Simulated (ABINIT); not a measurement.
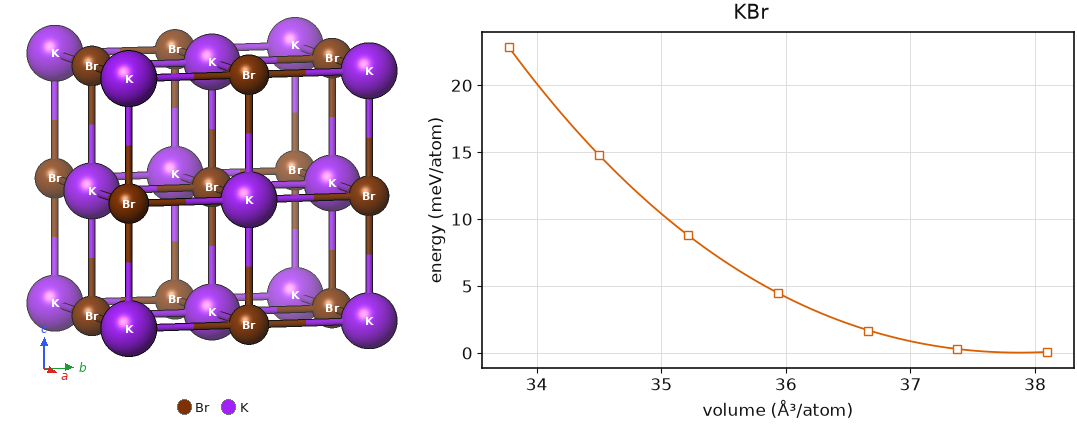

The figure shows the energy against volume for KBr, space group Fm-3m (No. 225). The conventional cell is drawn beside the plot.

Structure:
```
CELL_PARAMETERS angstrom
0.00000 3.30000 3.30000
3.30000 0.00000 3.30000
3.30000 3.30000 0.00000
ATOMIC_POSITIONS crystal
Br 0.50000 0.50000 0.50000
K 0.00000 0.00000 0.00000
```

How it was computed, with ABINIT 10.8.3: plane-wave DFT, no spin polarisation; energies at scaled volumes of the given cell, shape and fractions fixed, counted from the fit's minimum, third-order Birch-Murnaghan fit. Level: PBE.

- k mesh: 7×7×7
- occupations: Fermi–Dirac
- smearing width: 0.05 eV
- potentials: JTH PAW PBE v2.0
- wave cutoff: 435.4 eV
- program settings: ecut fine grid 870.764 eV

From this curve and the settings, what does the calculation give for the pressure at the same points?

The pressure falls from 1.92 GPa at volume 33.78 Å³/atom to −0.15 GPa at 38.09 Å³/atom, and changes sign near 37.68 Å³/atom.

```
volume (Å³/atom)  pressure (GPa)
           33.78            1.92
           34.50            1.48
           35.22            1.08
           35.94            0.71
           36.66            0.40
           37.37            0.11
           38.09           -0.15
```

Limits of the calculation: pressures at fixed basis lie under the slope of the energies.

Run time: the PBE equation of state behind this (2 atoms in its input) took 70 s of wall time on one thread of Intel Xeon Platinum 8488C (Sapphire Rapids). Command: `abinit run.abi > log 2>&1`. The host was shared with other jobs, which can slow a run.
